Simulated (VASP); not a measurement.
# Bands of InSb along high-symmetry lines, by element

InSb in the cubic space group F4̄3m, a = 6.523 Å. Calculated in VASP with the r²SCAN functional (6 × 6 × 6 k-points). The size of the dots shows how much of each state lies on each element, as shares of the weight projected on atoms.

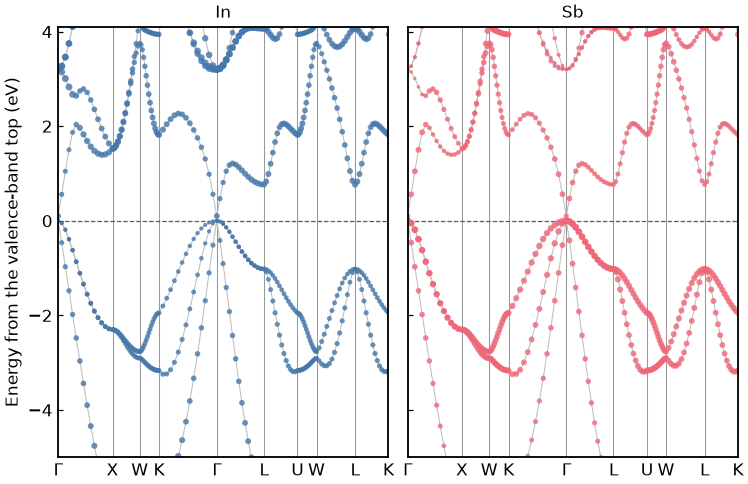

At the valence-band top, at Γ, 74 % of the weight lies on Sb and 26 % on In. At the conduction-band bottom, at Γ, 56 % of the weight lies on In and 44 % on Sb. Both band edges lie at Γ on this path. The gap is 0.10 eV and direct on this path, to within 0.01 eV. The run leaves out spin–orbit coupling, which for Sb and In splits and shifts bands noticeably.

Run time: 3.1 min on 2 MPI ranks of AMD EPYC 7R43 (Zen 3), shared host (VASP, SCF and bands, r2SCAN+rVV10, InSb, 2 atoms, k-mesh 6×6×6, cutoff 400 eV).
